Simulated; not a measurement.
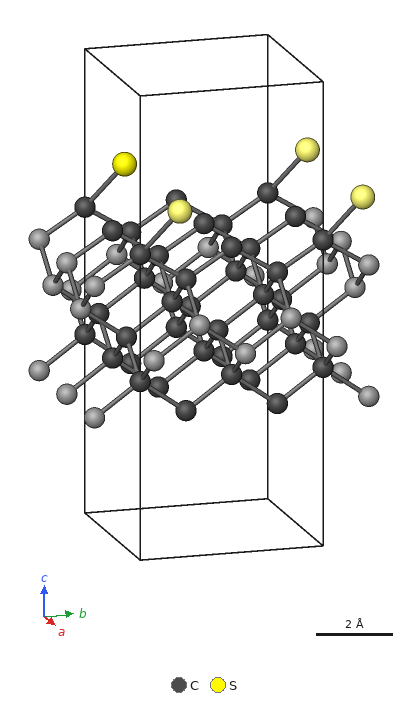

Figure 1. The starting structure (ball-and-stick view of the cell of the calculation, with the vacuum cut short, seen slightly off an axis; neighbours outside the cell are drawn fainter). An atom can appear more than once, as a periodic image.

Run report: C24S, geometry relaxation (part 1 of 4)

C24S (slab, 25 atoms in the cell), computed with DFT PBE, scalar-relativistic, plane waves, PAW, PAW set soft_1, spin-polarised.

The structure derives from an entry of the Crystallography Open Database. The input holds or restrains some coordinates. Forces given for the steps count only the free coordinates.

### Input file
```yaml
crystal:
  lattice:
    - [5.0509324483, 0.0, 0.0]
    - [0.0, 5.0509324483, 0.0]
    - [0.0, 0.0, 19.875493353]
  atoms:
    - { symbol: C, position: [0.0, 0.25, 0.201252866] }
    - { symbol: C, position: [0.0, 0.75, 0.201252866] }
    - { symbol: C, position: [0.5, 0.25, 0.201252866] }
    - { symbol: C, position: [0.5, 0.75, 0.201252866] }
    - { symbol: C, position: [0.0, 0.0, 0.2461768903] }
    - { symbol: C, position: [0.0, 0.5, 0.2461768903] }
    - { symbol: C, position: [0.5, 0.0, 0.2461768903] }
    - { symbol: C, position: [0.5, 0.5, 0.2461768903] }
    - { symbol: C, position: [0.25, 0.0, 0.2911009146] }
    - { symbol: C, position: [0.25, 0.5, 0.2911009146] }
    - { symbol: C, position: [0.75, 0.0, 0.2911009146] }
    - { symbol: C, position: [0.75, 0.5, 0.2911009146] }
    - { symbol: C, position: [0.25, 0.25, 0.3350346563] }
    - { symbol: C, position: [0.25, 0.75, 0.3350346563] }
    - { symbol: C, position: [0.75, 0.25, 0.3350346563] }
    - { symbol: C, position: [0.75, 0.75, 0.3350346563] }
    - { symbol: C, position: [0.0, 0.25, 0.3821901768] }
    - { symbol: C, position: [0.0, 0.75, 0.3821901768] }
    - { symbol: C, position: [0.5, 0.25, 0.3821901768] }
    - { symbol: C, position: [0.5, 0.75, 0.3821901768] }
    - { symbol: C, position: [0.0, 0.0, 0.4213980103] }
    - { symbol: C, position: [0.0, 0.5, 0.4213980103] }
    - { symbol: C, position: [0.5, 0.0, 0.4213980103] }
    - { symbol: C, position: [0.5, 0.5, 0.4213980103] }
    - { symbol: S, position: [0.1666666667, 0.1666666667, 0.4881670495], spin: 2.0 }
basis:
  ecutwfc: 420
kpoints:
  mp_grid: { grid: [5, 5, 1] }
hamiltonian:
  xc: pbe
  pseudopotentials: { kind: paw, paw: { folder: soft_1 } }
scf:
  occupations: { method: gaussian, width: 0.05 }
output:
  forces: true
  eigenvalues: true
  populations: true
  write_density: true
  write_potential: true
  elf: true
  volumetric_format: npy
magnetization:
  spin_polarized: true
relax:
  adjacent_minimum: "off"
  f_tol: 0.025
  max_steps: 16
  constraints:
    - { sites: [0, 1, 2, 3, 4, 5, 6, 7, 8, 9, 10, 11, 12, 13, 14, 15, 16, 17, 18, 19, 20, 21, 22, 23] }
    - { sites: [24], fix: xy }
efield:
  axis: 3
  dipole_correction: true
  ramp_width: 0.04
```

Run on 2 threads of Arm Neoverse N1, 98 GiB of memory available, shared host.

Launched with:
```bash
dft run input.yaml --threads 2 --pin off --max-ram 6144MiB --backend cpu --events-out ev --progress --plain --runs-dir out
```

### What the program printed
```
Engine: dft, aarch64-unknown-linux-gnu
Pseudopotentials: kind: paw
Pseudopotential: C, paw, valence charge 4, recommended cutoff 420 eV (normal), [file]
Pseudopotential: S, paw, valence charge 6, recommended cutoff 420 eV (normal), [file]
Functional definition: PBE
  parameter kappa = 0.804
  parameter beta = 0.06672455060314922
  exchange = pbe_x(kappa = kappa, mu = beta*pi^2/3)
  correlation = pbe_c(beta = beta)
Crystal: 25 atoms, lattice volume = 507.062 Å³
Basis set: ecut = 420 eV, 9935 PW (Γ), exchange–correlation on 72×72×270 points (8 copies of the dense FFT grid, shifted against one another)
Bands: 77, of which v1, the nominal top of the filled ones, is band 51 counted from 1 (50 counted from 0)
Symmetry: 1 space group operations
k-points: 13 of 25 (time reversal used)
Non-local potential: C, projectors of the file, l = 0: 2, l = 1: 2, l = 2: 1
Non-local potential: S, projectors of the file, l = 0: 2, l = 1: 2, l = 2: 1
PAW form: soft (Blöchl's): semilocal exchange-correlation on the pseudo side does not see the compensation charge
PAW one-centre angular grid: C, 110 points (default); XC on 64 Gauss nodes
PAW one-centre angular grid: S, 110 points (default); XC on 64 Gauss nodes
Initial density: superposition of atomic densities (neutral atoms: chi_scale 0, normalization atom)
Starting moments: Σ|m| = 2 μB on 1 of 25 sites
Initial wavefunctions: pseudopotential atomic-orbital guess
Functional: x = pbe(κ = 0.804, μ = 0.2195149727645171), c = pbe(β = 0.06672455060314922)
SCF iter   1: F=—  HF=-6903.326205 eV  |F-HF|=—  |Δ(HF+E_count)|=         —  Δρ=4.07e-2 (↑4.07e-2 ↓3.54e-2)  dr2=3.92e1  dr2_m=5.61e-1  M=0.041 μB ∫|m|=0.672 μB  β_m=0.30  ethr=3.10e-3  p=-0.000 e·Å  D=-2.26e-7 V/Å  ΔV_dip=0.00 eV  dr2_dipole=6.84e0  V_vac-E_F(+/−)=8.10/8.10 eV  ⟨swp⟩=8.0  Hψ=10860  notcnv=0  defer=286
efield: sawtooth ramp at fractional position 0.8247 (placed from the atoms, in the widest stretch of the axis that holds none; the zero of the levels goes with the place), width 0.0400; the density the first Hamiltonian is built on has a dipole p = -0.000 e·Å; the dipole correction subtracts the counter field D = -2.26e-7 V/Å, which shifts the + side's vacuum level by +0.00 eV against the − side's; the planar-averaged density in the ramp window peaks in size at 9.4e-7 e/Å³
preconditioner: auto → LDOS  [metal: Δε(μ)=0.008 eV  Ē_g=14.513 eV  σ=0.050 eV  W_gap=0.09  n_scr=84 (ndim 8)  ℏωp=16.7 eV  f_vac=0.580  D(μ)=5.25/eV (n_scr^D=20)]
spin=Collinear: LDOS preconditioning applied to the charge; magnetization (m = ρ↑ − ρ↓) channel mixes plain (no charge-response kernel on spin).
SCF iter   2: F=—  HF=-6897.452062 eV  |F-HF|=—  |Δ(HF+E_count)|=    5.87e0  Δρ=2.43e-2 (↑2.22e-2 ↓2.43e-2)  dr2=7.79e0  dr2_m=2.12e-1  M=0.702 μB ∫|m|=0.841 μB  β_m=0.30  ethr=3.10e-3  p=0.435 e·Å  D=1.55e-1 V/Å  ΔV_dip=-3.08 eV  dr2_dipole=2.80e-1  V_vac-E_F(+/−)=5.15/8.24 eV  ⟨swp⟩=4.3  Hψ=4300  notcnv=0  defer=463  κ⁻¹=1.0e0(r=1)
SCF iter   3: F=—  HF=-6896.306269 eV  |F-HF|=—  |Δ(HF+E_count)|=    1.15e0  Δρ=1.69e-2 (↑1.56e-2 ↓1.69e-2)  dr2=3.49e0  dr2_m=1.22e-1  M=0.497 μB ∫|m|=0.701 μB  β_m=0.30  ethr=3.10e-3  p=0.383 e·Å  D=1.37e-1 V/Å  ΔV_dip=-2.72 eV  dr2_dipole=9.07e-4  V_vac-E_F(+/−)=5.30/8.02 eV  ⟨swp⟩=2.5  Hψ=2576  notcnv=0  defer=459  κ⁻¹=2.3e-2(r=2)
SCF iter   4: F=—  HF=-6895.578470 eV  |F-HF|=—  |Δ(HF+E_count)|=   7.28e-1  Δρ=6.64e-3 (↑4.32e-3 ↓6.64e-3)  dr2=4.28e-1  dr2_m=6.91e-2  M=0.597 μB ∫|m|=0.760 μB  β_m=0.30  ethr=3.10e-3  p=0.379 e·Å  D=1.35e-1 V/Å  ΔV_dip=-2.69 eV  dr2_dipole=5.41e-2  V_vac-E_F(+/−)=5.01/7.69 eV  ⟨swp⟩=2.2  Hψ=2960  notcnv=0  defer=459  κ⁻¹=2.7e-3(r=3)
SCF iter   5: F=—  HF=-6895.592968 eV  |F-HF|=—  |Δ(HF+E_count)|=   1.45e-2  Δρ=4.02e-3 (↑4.02e-3 ↓3.83e-3)  dr2=2.80e-1  dr2_m=4.45e-2  M=0.447 μB ∫|m|=0.601 μB  β_m=0.30  ethr=4.19e-4  p=0.330 e·Å  D=1.18e-1 V/Å  ΔV_dip=-2.34 eV  dr2_dipole=6.74e-2  V_vac-E_F(+/−)=5.20/7.54 eV  ⟨swp⟩=3.0  Hψ=3591  notcnv=0  defer=459  κ⁻¹=8.2e-4(r=4)
SCF iter   6: F=—  HF=-6895.617005 eV  |F-HF|=—  |Δ(HF+E_count)|=   2.40e-2  Δρ=3.00e-3 (↑2.56e-3 ↓3.00e-3)  dr2=1.05e-1  dr2_m=2.53e-2  M=0.474 μB ∫|m|=0.618 μB  β_m=0.30  ethr=2.74e-4  p=0.333 e·Å  D=1.19e-1 V/Å  ΔV_dip=-2.37 eV  dr2_dipole=1.77e-2  V_vac-E_F(+/−)=5.12/7.48 eV  ⟨swp⟩=2.0  Hψ=1762  notcnv=0  defer=459  κ⁻¹=5.3e-5(r=5)
SCF iter   7: F=—  HF=-6895.633025 eV  |F-HF|=—  |Δ(HF+E_count)|=   1.60e-2  Δρ=2.55e-3 (↑2.55e-3 ↓2.05e-3)  dr2=1.35e-1  dr2_m=1.68e-2  M=0.444 μB ∫|m|=0.580 μB  β_m=0.95  ethr=1.03e-4  p=0.322 e·Å  D=1.15e-1 V/Å  ΔV_dip=-2.28 eV  dr2_dipole=4.65e-2  V_vac-E_F(+/−)=5.14/7.42 eV  ⟨swp⟩=1.9  Hψ=2313  notcnv=0  defer=459
Mixer restart at iter 7: flushing history
spin-set hold released at iteration 7 (site moments contracting): the magnetisation degrees of freedom join the quasi-Newton model from the next iteration; the mixer history was flushed
SCF iter   8: F=—  HF=-6895.652367 eV  |F-HF|=—  |Δ(HF+E_count)|=   1.93e-2  Δρ=1.60e-3 (↑1.60e-3 ↓1.32e-3)  dr2=1.24e-1  dr2_m=2.84e-3  M=0.418 μB ∫|m|=0.538 μB  β_m=0.43  ethr=1.03e-4  p=0.327 e·Å  D=1.17e-1 V/Å  ΔV_dip=-2.32 eV  dr2_dipole=4.14e-2  V_vac-E_F(+/−)=5.11/7.43 eV  ⟨swp⟩=1.8  Hψ=1746  notcnv=0  defer=459
density mixer auto → msr1: a metal under ldos (density of states about μ 0.93 of a free-electron gas's, 84 screened modes)
SCF iter   9: F=—  HF=-6895.650392 eV  |F-HF|=—  |Δ(HF+E_count)|=   1.97e-3  Δρ=1.06e-3 (↑9.57e-4 ↓1.06e-3)  dr2=5.12e-2  dr2_m=1.41e-3  M=0.414 μB ∫|m|=0.542 μB  β_m=0.71  ethr=1.03e-4  p=0.336 e·Å  D=1.20e-1 V/Å  ΔV_dip=-2.38 eV  dr2_dipole=1.47e-2  V_vac-E_F(+/−)=5.07/7.45 eV  ⟨swp⟩=1.9  Hψ=1799  notcnv=0  defer=459
SCF iter  10: F=—  HF=-6895.651473 eV  |F-HF|=—  |Δ(HF+E_count)|=   1.08e-3  Δρ=4.71e-4 (↑4.09e-4 ↓4.71e-4)  dr2=1.26e-3  dr2_m=7.01e-4  M=0.495 μB ∫|m|=0.659 μB  β_m=0.84  ethr=5.02e-5  p=0.342 e·Å  D=1.22e-1 V/Å  ΔV_dip=-2.43 eV  dr2_dipole=5.39e-5  V_vac-E_F(+/−)=5.05/7.48 eV  ⟨swp⟩=1.5  Hψ=1804  notcnv=0  defer=458
SCF iter  11: F=—  HF=-6895.653084 eV  |F-HF|=—  |Δ(HF+E_count)|=   1.61e-3  Δρ=4.39e-4 (↑4.39e-4 ↓3.52e-4)  dr2=1.94e-3  dr2_m=6.29e-4  M=0.524 μB ∫|m|=0.726 μB  β_m=0.84  ethr=1.23e-6  p=0.341 e·Å  D=1.22e-1 V/Å  ΔV_dip=-2.42 eV  dr2_dipole=6.82e-4  V_vac-E_F(+/−)=5.06/7.49 eV  ⟨swp⟩=2.4  Hψ=3338  notcnv=0  defer=458
SCF iter  12: F=—  HF=-6895.654845 eV  |F-HF|=—  |Δ(HF+E_count)|=   1.76e-3  Δρ=4.38e-4 (↑3.51e-4 ↓4.38e-4)  dr2=1.89e-3  dr2_m=6.33e-4  M=0.556 μB ∫|m|=0.858 μB  β_m=0.92  ethr=1.23e-6  p=0.338 e·Å  D=1.20e-1 V/Å  ΔV_dip=-2.39 eV  dr2_dipole=6.84e-4  V_vac-E_F(+/−)=5.09/7.48 eV  ⟨swp⟩=2.8  Hψ=3049  notcnv=0  defer=458
SCF iter  13: F=—  HF=-6895.657484 eV  |F-HF|=—  |Δ(HF+E_count)|=   2.64e-3  Δρ=5.64e-4 (↑5.64e-4 ↓4.96e-4)  dr2=7.06e-4  dr2_m=1.24e-3  M=0.574 μB ∫|m|=1.014 μB  β_m=0.38  ethr=1.23e-6  p=0.334 e·Å  D=1.19e-1 V/Å  ΔV_dip=-2.37 eV  dr2_dipole=1.43e-4  V_vac-E_F(+/−)=5.10/7.47 eV  ⟨swp⟩=3.2  Hψ=3344  notcnv=0  defer=458
SCF iter  14: F=-6895.664087 eV  HF=-6895.662698 eV  |F-HF|=1.39e-3  |Δ(HF+E_count)|=   5.21e-3  Δρ=7.63e-4 (↑7.08e-4 ↓7.63e-4)  dr2=8.65e-4  dr2_m=2.48e-3  M=0.606 μB ∫|m|=1.237 μB  β_m=0.49  ethr=6.92e-7  p=0.330 e·Å  D=1.18e-1 V/Å  ΔV_dip=-2.34 eV  dr2_dipole=3.18e-4  V_vac-E_F(+/−)=5.11/7.45 eV  ⟨swp⟩=3.7  Hψ=4049  notcnv=0  defer=458
SCF iter  15: F=-6895.675820 eV  HF=-6895.676452 eV  |F-HF|=6.32e-4  |Δ(HF+E_count)|=   1.38e-2  Δρ=9.87e-4 (↑9.63e-4 ↓9.87e-4)  dr2=3.69e-3  dr2_m=4.30e-3  M=0.638 μB ∫|m|=1.599 μB  β_m=0.61  ethr=6.92e-7  p=0.323 e·Å  D=1.15e-1 V/Å  ΔV_dip=-2.29 eV  dr2_dipole=1.51e-3  V_vac-E_F(+/−)=5.11/7.40 eV  ⟨swp⟩=3.5  Hψ=4097  notcnv=0  defer=459
SCF iter  16: F=-6895.684307 eV  HF=-6895.707857 eV  |F-HF|=2.35e-2  |Δ(HF+E_count)|=   3.14e-2  Δρ=1.09e-3 (↑1.09e-3 ↓1.03e-3)  dr2=2.07e-2  dr2_m=4.52e-3  M=0.668 μB ∫|m|=2.236 μB  β_m=0.99  ethr=6.92e-7  p=0.307 e·Å  D=1.10e-1 V/Å  ΔV_dip=-2.18 eV  dr2_dipole=8.80e-3  V_vac-E_F(+/−)=5.11/7.29 eV  ⟨swp⟩=4.5  Hψ=5030  notcnv=0  defer=459
SCF iter  17: F=-6895.663455 eV  HF=-6895.663704 eV  |F-HF|=2.50e-4  |Δ(HF+E_count)|=   4.42e-2  Δρ=7.58e-4 (↑6.66e-4 ↓7.58e-4)  dr2=2.15e-3  dr2_m=2.18e-3  M=0.588 μB ∫|m|=1.222 μB  β_m=0.29  ethr=6.92e-7  p=0.326 e·Å  D=1.16e-1 V/Å  ΔV_dip=-2.31 eV  dr2_dipole=5.63e-4  V_vac-E_F(+/−)=5.10/7.41 eV  ⟨swp⟩=5.3  Hψ=6026  notcnv=0  defer=459  recentre
SCF iter  18: F=-6895.698195 eV  HF=-6895.727483 eV  |F-HF|=2.93e-2  |Δ(HF+E_count)|=   6.38e-2  Δρ=8.90e-4 (↑8.90e-4 ↓6.49e-4)  dr2=2.30e-2  dr2_m=1.99e-3  M=0.685 μB ∫|m|=2.759 μB  β_m=0.74  ethr=6.92e-7  p=0.279 e·Å  D=9.97e-2 V/Å  ΔV_dip=-1.98 eV  dr2_dipole=9.76e-3  V_vac-E_F(+/−)=5.09/7.07 eV  ⟨swp⟩=5.0  Hψ=6109  notcnv=0  defer=458
SCF iter  19: F=-6895.611198 eV  HF=-6895.726416 eV  |F-HF|=1.15e-1  |Δ(HF+E_count)|=   1.07e-3  Δρ=1.53e-3 (↑1.53e-3 ↓1.11e-3)  dr2=8.83e-2  dr2_m=4.27e-3  M=0.761 μB ∫|m|=3.298 μB  β_m=0.74  ethr=6.92e-7  p=0.263 e·Å  D=9.37e-2 V/Å  ΔV_dip=-1.86 eV  dr2_dipole=3.67e-2  V_vac-E_F(+/−)=5.09/6.95 eV  ⟨swp⟩=4.2  Hψ=5295  notcnv=0  defer=459  recentre
SCF iter  20: F=-6895.708940 eV  HF=-6895.706718 eV  |F-HF|=2.22e-3  |Δ(HF+E_count)|=   1.97e-2  Δρ=9.32e-4 (↑9.32e-4 ↓8.39e-4)  dr2=1.58e-3  dr2_m=3.49e-3  M=0.645 μB ∫|m|=2.176 μB  β_m=0.87  ethr=6.92e-7  p=0.297 e·Å  D=1.06e-1 V/Å  ΔV_dip=-2.11 eV  dr2_dipole=4.82e-5  V_vac-E_F(+/−)=5.10/7.21 eV  ⟨swp⟩=5.0  Hψ=5862  notcnv=0  defer=459
SCF iter  21: F=-6895.595001 eV  HF=-6895.736045 eV  |F-HF|=1.41e-1  |Δ(HF+E_count)|=   2.93e-2  Δρ=1.29e-3 (↑1.29e-3 ↓1.18e-3)  dr2=1.07e-1  dr2_m=1.90e-3  M=0.774 μB ∫|m|=3.147 μB  β_m=0.87  ethr=6.92e-7  p=0.275 e·Å  D=9.82e-2 V/Å  ΔV_dip=-1.95 eV  dr2_dipole=4.38e-2  V_vac-E_F(+/−)=5.11/7.06 eV  ⟨swp⟩=5.0  Hψ=6193  notcnv=0  defer=462  recentre
SCF iter  22: F=-6895.710128 eV  HF=-6895.718340 eV  |F-HF|=8.21e-3  |Δ(HF+E_count)|=   1.77e-2  Δρ=8.43e-4 (↑7.97e-4 ↓8.43e-4)  dr2=8.89e-3  dr2_m=2.66e-3  M=0.667 μB ∫|m|=2.446 μB  β_m=0.93  ethr=6.92e-7  p=0.290 e·Å  D=1.03e-1 V/Å  ΔV_dip=-2.05 eV  dr2_dipole=2.83e-3  V_vac-E_F(+/−)=5.11/7.16 eV  ⟨swp⟩=5.0  Hψ=5546  notcnv=0  defer=461
SCF iter  23: F=-6895.716549 eV  HF=-6895.727309 eV  |F-HF|=1.08e-2  |Δ(HF+E_count)|=   8.97e-3  Δρ=7.81e-4 (↑7.81e-4 ↓3.86e-4)  dr2=9.88e-3  dr2_m=1.21e-3  M=0.685 μB ∫|m|=2.731 μB  β_m=0.97  ethr=6.92e-7  p=0.273 e·Å  D=9.76e-2 V/Å  ΔV_dip=-1.94 eV  dr2_dipole=3.01e-3  V_vac-E_F(+/−)=5.11/7.05 eV  ⟨swp⟩=3.7  Hψ=4250  notcnv=0  defer=460
SCF iter  24: F=-6895.720561 eV  HF=-6895.728726 eV  |F-HF|=8.16e-3  |Δ(HF+E_count)|=   1.42e-3  Δρ=5.42e-4 (↑5.42e-4 ↓4.91e-4)  dr2=7.30e-3  dr2_m=7.56e-4  M=0.697 μB ∫|m|=2.810 μB  β_m=0.33  ethr=6.92e-7  p=0.270 e·Å  D=9.63e-2 V/Å  ΔV_dip=-1.91 eV  dr2_dipole=2.49e-3  V_vac-E_F(+/−)=5.12/7.04 eV  ⟨swp⟩=2.9  Hψ=3712  notcnv=0  defer=460
SCF iter  25: F=-6895.728985 eV  HF=-6895.730325 eV  |F-HF|=1.34e-3  |Δ(HF+E_count)|=   1.60e-3  Δρ=2.26e-4 (↑2.26e-4 ↓2.02e-4)  dr2=1.32e-3  dr2_m=7.14e-5  M=0.701 μB ∫|m|=3.004 μB  β_m=0.68  ethr=6.92e-7  p=0.254 e·Å  D=9.07e-2 V/Å  ΔV_dip=-1.80 eV  dr2_dipole=3.38e-4  V_vac-E_F(+/−)=5.14/6.94 eV  ⟨swp⟩=3.3  Hψ=4174  notcnv=0  defer=460
SCF iter  26: F=-6895.730145 eV  HF=-6895.730230 eV  |F-HF|=8.51e-5  |Δ(HF+E_count)|=   9.53e-5  Δρ=1.15e-4 (↑1.15e-4 ↓1.11e-4)  dr2=1.60e-4  dr2_m=3.83e-5  M=0.700 μB ∫|m|=3.032 μB  β_m=0.77  ethr=6.92e-7  p=0.250 e·Å  D=8.92e-2 V/Å  ΔV_dip=-1.77 eV  dr2_dipole=1.09e-5  V_vac-E_F(+/−)=5.14/6.92 eV  ⟨swp⟩=2.6  Hψ=3060  notcnv=0  defer=461
SCF iter  27: F=-6895.730232 eV  HF=-6895.730317 eV  |F-HF|=8.47e-5  |Δ(HF+E_count)|=   8.71e-5  Δρ=7.34e-5 (↑7.34e-5 ↓5.44e-5)  dr2=8.75e-5  dr2_m=1.40e-5  M=0.691 μB ∫|m|=2.971 μB  β_m=0.88  ethr=1.57e-7  p=0.253 e·Å  D=9.04e-2 V/Å  ΔV_dip=-1.80 eV  dr2_dipole=2.23e-5  V_vac-E_F(+/−)=5.14/6.94 eV  ⟨swp⟩=3.3  Hψ=3335  notcnv=0  defer=461
SCF iter  28: F=-6895.730348 eV  HF=-6895.730349 eV  |F-HF|=1.05e-6  |Δ(HF+E_count)|=   3.21e-5  Δρ=4.65e-5 (↑4.65e-5 ↓3.48e-5)  dr2=1.15e-5  dr2_m=5.90e-6  M=0.695 μB ∫|m|=2.998 μB  β_m=0.94  ethr=1.53e-8  p=0.252 e·Å  D=9.01e-2 V/Å  ΔV_dip=-1.79 eV  dr2_dipole=4.47e-8  V_vac-E_F(+/−)=5.14/6.93 eV  ⟨swp⟩=43.6  Hψ=33394  notcnv=0
SCF iter  29: F=-6895.730360 eV  HF=-6895.730363 eV  |F-HF|=3.30e-6  |Δ(HF+E_count)|=   1.42e-5  Δρ=3.28e-5 (↑3.28e-5 ↓2.38e-5)  dr2=8.30e-6  dr2_m=2.59e-6  M=0.695 μB ∫|m|=3.000 μB  β_m=0.93  ethr=1.13e-8  p=0.252 e·Å  D=9.01e-2 V/Å  ΔV_dip=-1.79 eV  dr2_dipole=1.01e-10  V_vac-E_F(+/−)=5.14/6.93 eV  ⟨swp⟩=20.4  Hψ=21173  notcnv=0
SCF iter  30: F=-6895.730367 eV  HF=-6895.730369 eV  |F-HF|=1.30e-6  |Δ(HF+E_count)|=   5.30e-6  Δρ=2.06e-5 (↑2.06e-5 ↓1.84e-5)  dr2=3.56e-6  dr2_m=1.27e-6  M=0.695 μB ∫|m|=3.002 μB  β_m=0.91  ethr=8.14e-9  p=0.253 e·Å  D=9.01e-2 V/Å  ΔV_dip=-1.79 eV  dr2_dipole=1.02e-7  V_vac-E_F(+/−)=5.14/6.93 eV  ⟨swp⟩=19.5  Hψ=20640  notcnv=0
SCF iter  31: F=-6895.730373 eV  HF=-6895.730373 eV  |F-HF|=3.71e-7  |Δ(HF+E_count)|=   4.25e-6  Δρ=1.03e-5 (↑7.91e-6 ↓1.03e-5)  dr2=9.47e-7  dr2_m=2.73e-7  M=0.695 μB ∫|m|=2.999 μB  ethr=3.49e-9  p=0.253 e·Å  D=9.02e-2 V/Å  ΔV_dip=-1.79 eV  dr2_dipole=1.06e-7  V_vac-E_F(+/−)=5.14/6.93 eV  ⟨swp⟩=18.9  Hψ=20120  notcnv=0
at 5 of the mixer's solves, the last at iteration 20, it left a direction of its history that read negative out of its fit and stepped the other way along it
SCF 1 converged in 31 iterations: F = -6895.730373 eV  dr2 = 9.47e-7
  greatest PAW one-centre occupation: 0.882 electrons in one spin orbital (limit 2), on the S atom at site 24 (counted from 0), in its partial waves of l = 0
relax step   1: F+E_penalty+E_count = -6895.73037260 eV  Δ(F+E_penalty+E_count) = +0.000e0 eV  max|allowed force component| = 5.146e-1 eV/Å  Δτ_max = 0.0000 Å  (31 SCF iters, dr2 threshold 1.56e-5 eV, accepted)
Initial density: handed on by an earlier stage of this run
Starting moments: Σ|m| = 2 μB on 1 of 25 sites; this step starts from the density that it was given
Initial wavefunctions: those handed on with the density
iter 1 solved again at ethr=2.31e-6 eV; its pass at ethr=3.10e-3 eV (dr2=2.35e-3 eV) is discarded
```

Run time: the PBE relaxation behind this (25 atoms in its input) needed 15 min of wall time on 2 threads of Arm Neoverse N1. The machine was shared with other jobs. The program was a development build.
